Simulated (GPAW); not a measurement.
# A resonance of the Se K edge of SnSe (Fm-3m) against bond length

The cell was scaled uniformly, with the atoms at fixed fractional places, and the Se K spectrum of atom 2 (6 Sn at 3.01 Å (octahedral, site symmetry m-3m) at V × 1) was computed each time (GPAW, LDA, full core hole (charged cell), 8-atom cell with 6.0 Å between holes, 4×4×4 k points, dipole transitions, Gaussian full width 2.33 eV up to 4 eV, rising linearly to 3.5 eV at 25 eV). One of the maxima over 12 eV that can be followed through the series is drawn at random; its energy counts from each run's own zero, the lowest empty level, and is refined by a parabola through three grid points.

| volume | nearest distance R (Å) | maximum (eV) |
| --- | --- | --- |
| V × 0.94 | 2.949 | 12.54 |
| V × 0.97 | 2.980 | 12.32 |
| V × 1 | 3.010 | ? |
| V × 1.03 | 3.040 | 11.95 |
| V × 1.06 | 3.069 | 11.79 |

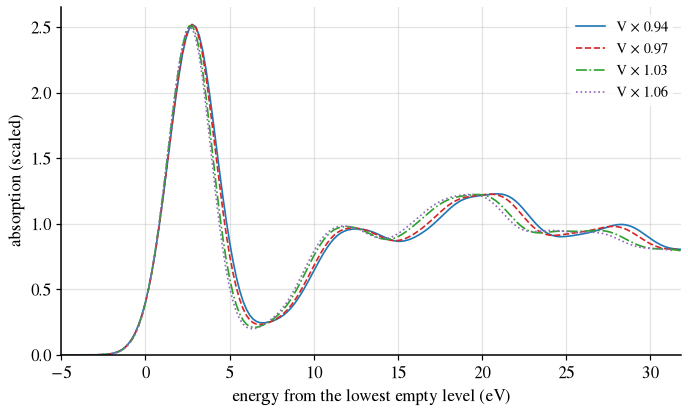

The spectra of the runs whose value is given.

**Question.** A scattering resonance should follow E = a + b/R². Fit this to the given rows and predict the maximum at V × 1.

With x = 1/R²: 0.11499, 0.11261, 0.10821 and 0.10617 Å⁻², mean 0.11049; the mean of E is 12.150 eV. Σ(x − x̄)(E − Ē) = 0.004127 and Σ(x − x̄)² = 4.861e-05, so b = 84.9 eV Å² and a = 12.150 − 84.9 × 0.11049 = 2.77 eV. The line passes the given rows within 0.01 eV. At R = 3.010 Å, x = 0.11037 and E = 12.14 eV. The run gives 12.12 eV: the interpolation misses by +0.02 eV, against a total move of 0.75 eV over the series. The offset a shouldn't be read as the rule's energy origin: the zero itself moves with volume. Over so small a range of R any smooth trend fits this form. The script folds with a Gaussian, whereas the core hole's own line is a Lorentzian, so the onset is too steep and the first peak too high. The holes are only 6.0 Å apart, so the shape is probably not converged with cell size; no larger cell was run here.

Wall times in the study that this comes from, which may hold more runs than are used here (GPAW, LDA, SnSe, cutoff 430 eV), all on 4 MPI ranks of Arm Neoverse V1, shared host:

| run | atoms | k-mesh | spectrum's k-mesh | empty bands | core hole | wall time |
| --- | --- | --- | --- | --- | --- | --- |
| SCF | 2 | 7×7×7 | – | – | – | 4.7 s |
| core-level spectrum | 8 | 3×3×3 | 4×4×4 | 132 | FCH | 52 s |
| core-level spectrum | 8 | 3×3×3 | 4×4×4 | 125 | FCH | 47 s |
| core-level spectrum | 8 | 3×3×3 | 4×4×4 | 129 | FCH | 52 s |
| core-level spectrum | 8 | 3×3×3 | 4×4×4 | 136 | FCH | 56 s |
| core-level spectrum | 8 | 3×3×3 | 4×4×4 | 140 | FCH | 60 s |

[Hosts, paths, dates, database ids (printed as entryN), source tags and the programs' standing remarks are cut or masked in the printed files.]

[Lists of maxima count a maximum above −3 eV only where it reaches 4 % of the highest in the window and stands out from its surroundings by 2 % of it (1.5 % where it reaches 55 %); shoulders and weaker maxima are passed over, and of the rest the first, up to two pre-edge ones and the few strongest are named.]
